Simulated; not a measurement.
# CH₄OS₂Se: one molecule under many settings

How do the results and run time of CH₄OS₂Se respond when the settings are drawn wide?

Method: the settings change from run to run; program: unnamed code, Gaussian basis.

## (1) The geometry

The geometry comes from an earlier relaxation with PBE0-D4 in a triple-zeta def2 set; it is a stationary point, not always the lowest conformer.

SMILES `OC(S)(S)[SeH]`, 9 atoms, charge 0, spin multiplicity 1.

Atoms are counted from 1 here; the program's logs count them from 0.

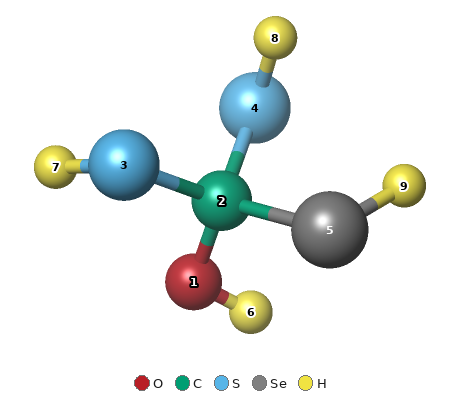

The structure; oxygen red, carbon teal, sulfur blue, selenium grey, hydrogen yellow; atoms are numbered from 1 in the order of the file.

## (2) CAM-B3LYP/def2-TZVPD

Set apart from the defaults: D3(BJ) dispersion.

in.yaml

```yaml
crystal:
  periodic: [false, false, false]
  atoms:
    - {symbol: O, position_ang: [0.095382, 0.918571, -1.262107]}
    - {symbol: C, position_ang: [0.183849, 0.139409, -0.121091]}
    - {symbol: S, position_ang: [1.911486, -0.316088, 0.143692]}
    - {symbol: S, position_ang: [-0.928598, -1.290242, -0.370052]}
    - {symbol: Se, position_ang: [-0.267129, 1.174567, 1.524535]}
    - {symbol: H, position_ang: [-0.750873, 1.381769, -1.251376]}
    - {symbol: H, position_ang: [2.104709, -0.747915, -1.116271]}
    - {symbol: H, position_ang: [-0.650846, -1.900359, 0.792444]}
    - {symbol: H, position_ang: [-1.609381, 0.593989, 1.643226]}
basis:
  gaussian: {orbitals: def2-TZVPD}
hamiltonian: {xc: {name: CAM-B3LYP}, dispersion: d3bj}
output: {forces: true}
```

On the command line:

```console
> dft run in.yaml --threads 4 --pin off --events-out ev --progress --plain --max-ram 10444MiB
```

The program printed:

```text
Functional definition: CAM-B3LYP
  name "CAM-B3LYP"
  cite "Yanai, Tew & Handy, Chem. Phys. Lett. 393, 51 (2004) doi:10.1016/j.cplett.2004.06.011"
  cite "Iikura, Tsuneda, Yanai & Hirao, J. Chem. Phys. 115, 3540 (2001) doi:10.1063/1.1383587"
  cite "Becke, Phys. Rev. A 38, 3098 (1988) doi:10.1103/PhysRevA.38.3098"
  cite "Lee, Yang & Parr, Phys. Rev. B 37, 785 (1988) doi:10.1103/PhysRevB.37.785"
  cite "Vosko, Wilk & Nusair, Can. J. Phys. 58, 1200 (1980) doi:10.1139/p80-159"
  parameter alpha = 0.19
  parameter beta = 0.46
  parameter omega = 0.33/bohr
  parameter ac = 0.81
  # Exact exchange under (alpha + beta erf(omega r))/r, Becke's under what is left of 1/r.
  exchange = (1 - alpha - beta)*b88_x + beta*b88_x_sr(omega) + alpha*exact_x + beta*exact_x_lr(omega)
  correlation = (1 - ac)*vwn5_c + ac*lyp_c
1598 factors; their error is unknown
509 factors; integrals over basis functions are off by at most 3.1e-5 eV
mean field evaluation 1: about -90169.9976 eV, gradient 4.5e1 eV
mean field evaluation 2: about -90167.6283 eV, gradient 6.0e1 eV
mean field evaluation 4: about -90173.3725 eV, gradient 1.9e0 eV
mean field evaluation 8: about -90173.3804 eV, gradient 5.1e-2 eV
mean field evaluation 16: about -90173.6318 eV, gradient 1.5e-4 eV
mean field -90173.63175972 eV, -3313.8198452868 hartree, gradient 4.7e-5 eV, S^2 0.000000; 0 other end points of the search recorded, 0 dependent functions left out
the calculation of the forces begins
reference -90173.63191695 eV, -3313.8198510648 hartree; 42, 42 occupied and 220, 220 virtual orbitals, 1598 factors
Total energy: -90173.90211788 eV, -3313.8297807661 hartree
Atom 0 at     0.095382     0.918571    -1.262107 Å, force    -0.056448     0.068330    -0.054553 eV/Å
Atom 1 at     0.183849     0.139409    -0.121091 Å, force     0.056196    -0.071262     0.230579 eV/Å
Atom 2 at     1.911486    -0.316088     0.143692 Å, force     0.094164    -0.075761    -0.169223 eV/Å
Atom 3 at    -0.928598    -1.290242    -0.370052 Å, force     0.015842    -0.074810     0.057983 eV/Å
Atom 4 at    -0.267129     1.174567     1.524535 Å, force    -0.151610    -0.019790    -0.012490 eV/Å
Atom 5 at    -0.750873     1.381769    -1.251376 Å, force    -0.014893     0.066076    -0.085779 eV/Å
Atom 6 at     2.104709    -0.747915    -1.116271 Å, force     0.012723     0.022458     0.093970 eV/Å
Atom 7 at    -0.650846    -1.900359     0.792444 Å, force    -0.032942     0.022249    -0.080304 eV/Å
Atom 8 at    -1.609381     0.593989     1.643226 Å, force     0.076968     0.062509     0.019818 eV/Å
Dipole moment:    -0.276426    -0.052475     0.037424 e Å
```

Wall time 23 s (4 threads, shared host); peak memory 1.3 GiB.

Largest force 0.248 eV/Å, dipole 1.36 D.

## (3) revPBE/6-31G*

This run has atoms shaken by 0.08 Å, the search for lower states set to light.

in.yaml

```yaml
crystal:
  periodic: [false, false, false]
  atoms:
    - {symbol: O, position_ang: [0.106138, 0.883519, -1.393572]}
    - {symbol: C, position_ang: [0.199793, 0.057618, -0.198726]}
    - {symbol: S, position_ang: [1.944569, -0.247171, 0.013574]}
    - {symbol: S, position_ang: [-0.913689, -1.186522, -0.336546]}
    - {symbol: Se, position_ang: [-0.203942, 1.209101, 1.462172]}
    - {symbol: H, position_ang: [-0.790332, 1.449596, -1.053671]}
    - {symbol: H, position_ang: [2.339829, -0.818816, -1.109247]}
    - {symbol: H, position_ang: [-0.665714, -1.803558, 0.810709]}
    - {symbol: H, position_ang: [-1.587543, 0.657370, 1.651663]}
basis:
  gaussian: {orbitals: "6-31G*"}
hamiltonian: {xc: {name: revPBE}}
scf: {lower_state_search: light}
output: {forces: true}
```

The command is unchanged.

The program printed:

```text
Functional definition: revPBE
  name "revPBE"
  cite "Zhang & Yang, Phys. Rev. Lett. 80, 890 (1998) doi:10.1103/PhysRevLett.80.890"
  cite "Perdew, Burke & Ernzerhof, Phys. Rev. Lett. 77, 3865 (1996) doi:10.1103/PhysRevLett.77.3865"
  parameter kappa = 1.245
  parameter beta = 0.06672455060314922
  exchange = pbe_x(kappa = kappa, mu = beta*pi^2/3)
  correlation = pbe_c(beta = beta)
1274 factors; their error is unknown
mean field evaluation 1: about -90144.9021 eV, gradient 4.3e1 eV
mean field evaluation 2: about -90110.2048 eV, gradient 1.3e2 eV
mean field evaluation 4: about -90148.2369 eV, gradient 1.1e1 eV
mean field evaluation 8: about -90148.5210 eV, gradient 1.0e-1 eV
mean field evaluation 16: about -90148.4329 eV, gradient 1.7e-3 eV
mean field -90148.43285420 eV, -3312.8938025894 hartree, gradient 1.3e-5 eV, S^2 0.000000; 0 other end points of the search recorded, 0 dependent functions left out
the calculation of the forces begins
reference -90148.43289420 eV, -3312.8938040593 hartree; 42, 42 occupied and 69, 69 virtual orbitals, 1274 factors
Total energy: -90148.43289420 eV, -3312.8938040593 hartree
Atom 0 at     0.106138     0.883519    -1.393572 Å, force    -3.782317     1.563755     2.021525 eV/Å
Atom 1 at     0.199793     0.057618    -0.198726 Å, force     1.927880     3.154894    -0.626556 eV/Å
Atom 2 at     1.944569    -0.247171     0.013574 Å, force     1.556963     0.004168     2.172894 eV/Å
Atom 3 at    -0.913689    -1.186522    -0.336546 Å, force    -2.659162    -2.888509    -1.585308 eV/Å
Atom 4 at    -0.203942     1.209101     1.462172 Å, force     0.039615     0.451934     0.372485 eV/Å
Atom 5 at    -0.790332     1.449596    -1.053671 Å, force     2.792938    -1.402239    -1.823073 eV/Å
Atom 6 at     2.339829    -0.818816    -1.109247 Å, force    -0.265741    -0.441615    -1.271791 eV/Å
Atom 7 at    -0.665714    -1.803558     0.810709 Å, force     0.161647    -0.451757     0.806943 eV/Å
Atom 8 at    -1.587543     0.657370     1.651663 Å, force     0.228178     0.009370    -0.067119 eV/Å
Dipole moment:    -0.332929    -0.173523     0.081178 e Å
```

It took 3.5 s on 4 threads, shared host.

Largest force 4.565 eV/Å, dipole 1.84 D.

## (4) CCSD/def2-mTZVPP

Options: coordinates scaled by 0.92, correlated electrons set to outside_noble_gas.

in.yaml

```yaml
crystal:
  periodic: [false, false, false]
  atoms:
    - {symbol: O, position_ang: [0.087751, 0.845086, -1.161139]}
    - {symbol: C, position_ang: [0.169141, 0.128256, -0.111404]}
    - {symbol: S, position_ang: [1.758567, -0.290801, 0.132197]}
    - {symbol: S, position_ang: [-0.854310, -1.187023, -0.340448]}
    - {symbol: Se, position_ang: [-0.245758, 1.080602, 1.402572]}
    - {symbol: H, position_ang: [-0.690803, 1.271228, -1.151266]}
    - {symbol: H, position_ang: [1.936333, -0.688082, -1.026969]}
    - {symbol: H, position_ang: [-0.598779, -1.748330, 0.729049]}
    - {symbol: H, position_ang: [-1.480630, 0.546470, 1.511768]}
basis:
  gaussian: {orbitals: def2-mTZVPP}
hamiltonian: {xc: {name: HF}}
correlation: {method: ccsd, electrons: outside_noble_gas}
```

The command is unchanged.

The program printed:

```text
Functional definition: HF
  name "HF"
  cite "Fock, Z. Phys. 61, 126 (1930) doi:10.1007/BF01340294"
  parent pbe
  exchange = exact_x
  correlation = 0
1395 factors; integrals over basis functions are off by at most 1.1e-3 eV
mean field evaluation 1: about -90063.9773 eV, gradient 3.4e1 eV
mean field evaluation 2: about -90063.9816 eV, gradient 3.4e1 eV
mean field evaluation 4: about -90066.7844 eV, gradient 3.9e0 eV
mean field evaluation 8: about -90066.8484 eV, gradient 3.7e-4 eV
mean field evaluation 16: about -90066.8429 eV, gradient 2.7e-1 eV
mean field -90066.84836263 eV, -3309.8956278241 hartree, gradient 1.4e-6 eV, S^2 0.000000; 0 other end points of the search recorded, 0 dependent functions left out
26 core orbitals not correlated: weight in the atoms' cores, before any rotation towards them, 1.000 or more for the frozen orbitals, at most 0.000 for the correlated occupied ones
reference -90066.84836263 eV, -3309.8956278241 hartree; 16, 16 occupied and 111, 111 virtual orbitals, 1395 factors
second order -21.12400996 eV of doubles, -0.00000000 eV of singles
cycle   1  -21.66607110 eV  change   -5.4e-1 eV  update   1.1e-1
cycle   2  -22.23555948 eV  change   -5.7e-1 eV  update   3.0e-2
cycle   3  -22.33190753 eV  change   -9.6e-2 eV  update   1.4e-2
cycle   4  -22.32520371 eV  change    6.7e-3 eV  update   3.0e-3
cycle   5  -22.32430183 eV  change    9.0e-4 eV  update   1.3e-3
cycle   6  -22.32424155 eV  change    6.0e-5 eV  update   4.3e-4
cycle   7  -22.32400565 eV  change    2.4e-4 eV  update   1.9e-4
cycle   8  -22.32401741 eV  change   -1.2e-5 eV  update   6.6e-5
cycle   9  -22.32404698 eV  change   -3.0e-5 eV  update   2.5e-5
Total energy: -90089.17240960 eV, -3310.7160214186 hartree
```

It took 21 s on 4 threads, shared host; peak memory 1 GiB.

T1 0.012.

## (5) PBE0-DH/def2-TZVP

Options: charge -1, multiplicity 2.

in.yaml

```yaml
crystal:
  periodic: [false, false, false]
  atoms:
    - {symbol: O, position_ang: [0.095382, 0.918571, -1.262107]}
    - {symbol: C, position_ang: [0.183849, 0.139409, -0.121091]}
    - {symbol: S, position_ang: [1.911486, -0.316088, 0.143692]}
    - {symbol: S, position_ang: [-0.928598, -1.290242, -0.370052]}
    - {symbol: Se, position_ang: [-0.267129, 1.174567, 1.524535]}
    - {symbol: H, position_ang: [-0.750873, 1.381769, -1.251376]}
    - {symbol: H, position_ang: [2.104709, -0.747915, -1.116271]}
    - {symbol: H, position_ang: [-0.650846, -1.900359, 0.792444]}
    - {symbol: H, position_ang: [-1.609381, 0.593989, 1.643226]}
basis:
  gaussian: {orbitals: def2-TZVP}
total_charge: -1
magnetization: {spin_polarized: true, initial_magnetization: 1}
hamiltonian: {xc: {name: PBE0-DH}}
```

Same command.

The program printed:

```text
Functional definition: PBE0-DH
  name "PBE0-DH"
  cite "Brémond & Adamo, J. Chem. Phys. 135, 024106 (2011) doi:10.1063/1.3604569"
  cite "Perdew, Burke & Ernzerhof, Phys. Rev. Lett. 77, 3865 (1996) doi:10.1103/PhysRevLett.77.3865"
  parameter a = 1/2
  parameter c = 1/8
  exchange = (1 - a)*pbe_x + a*exact_x
  correlation = (1 - c)*pbe_c + c*(mp2_os + mp2_ss)
1384 factors; integrals over basis functions are off by at most 1.2e-3 eV
mean field evaluation 1: about -90141.7058 eV, gradient 1.9e1 eV
mean field evaluation 2: about -90141.9216 eV, gradient 1.9e1 eV
mean field evaluation 4: about -90143.5918 eV, gradient 2.8e0 eV
mean field evaluation 8: about -90143.6475 eV, gradient 5.1e-1 eV
mean field evaluation 16: about -90143.6533 eV, gradient 1.2e-2 eV
mean field evaluation 32: about -90143.6533 eV, gradient 5.7e-6 eV
mean field -90143.65329684 eV, -3312.7181570960 hartree, gradient 5.8e-6 eV, S^2 0.759773; 2 other end points of the search recorded, 0 dependent functions left out
21 core orbitals not correlated: weight in the atoms' cores, before any rotation towards them, 1.000 or more for the frozen orbitals, at most 0.000 for the correlated occupied ones
reference -90143.65331635 eV, -3312.7181578131 hartree; 22, 21 occupied and 165, 166 virtual orbitals, 1384 factors
second order -35.70217167 eV of doubles, -0.00000000 eV of singles
Total energy: -90148.11608781 eV, -3312.8821616392 hartree
```

Run time: 28 s. Hardware: 4 threads, shared host; peak memory 0.84 GiB.

⟨S²⟩ 0.760.

## (6) LC-wPBE/ANO-RCC-VTZP

Options: the search for lower states set to full.

in.yaml, as its differences from that of step 5:

```diff
@@ -13,5 +13,4 @@
 basis:
-  gaussian: {orbitals: def2-TZVP}
-total_charge: -1
-magnetization: {spin_polarized: true, initial_magnetization: 1}
-hamiltonian: {xc: {name: PBE0-DH}}
+  gaussian: {orbitals: ANO-RCC-VTZP}
+hamiltonian: {xc: {name: LC-wPBE}}
+scf: {lower_state_search: full}
```

The command is unchanged.

The program printed:

```text
Functional definition: LC-wPBE
  name "LC-wPBE"
  cite "Vydrov & Scuseria, J. Chem. Phys. 125, 234109 (2006) doi:10.1063/1.2409292"
  cite "Heyd & Scuseria, J. Chem. Phys. 120, 7274 (2004) doi:10.1063/1.1668634"
  cite "Ernzerhof & Perdew, J. Chem. Phys. 109, 3313 (1998) doi:10.1063/1.476928"
  cite "Perdew, Burke & Ernzerhof, Phys. Rev. Lett. 77, 3865 (1996) doi:10.1103/PhysRevLett.77.3865"
  parent pbe
  parameter omega = 0.4/bohr
  exchange = pbe_x_sr(omega) + exact_x_lr(omega)
  correlation = pbe_c
1749 factors; their error is unknown
565 factors; integrals over basis functions are off by at most 2.4e-5 eV
mean field evaluation 1: about -90984.9757 eV, gradient 4.3e1 eV
mean field evaluation 2: about -90984.9132 eV, gradient 4.8e1 eV
mean field evaluation 4: about -90988.4344 eV, gradient 1.2e0 eV
mean field evaluation 8: about -90988.4400 eV, gradient 4.8e-2 eV
mean field evaluation 16: about -90988.3422 eV, gradient 8.8e-5 eV
mean field -90988.34224540 eV, -3343.7599034048 hartree, gradient 3.5e-5 eV, S^2 0.000000; 0 other end points of the search recorded, 0 dependent functions left out
reference -90988.34224540 eV, -3343.7599034051 hartree; 42, 42 occupied and 185, 185 virtual orbitals, 1749 factors
Total energy: -90988.34224540 eV, -3343.7599034051 hartree
Relativity: scalar
```

Run time: 20 s. Hardware: 4 threads, shared host; peak memory 0.76 GiB.

[end of part 1 of 2]
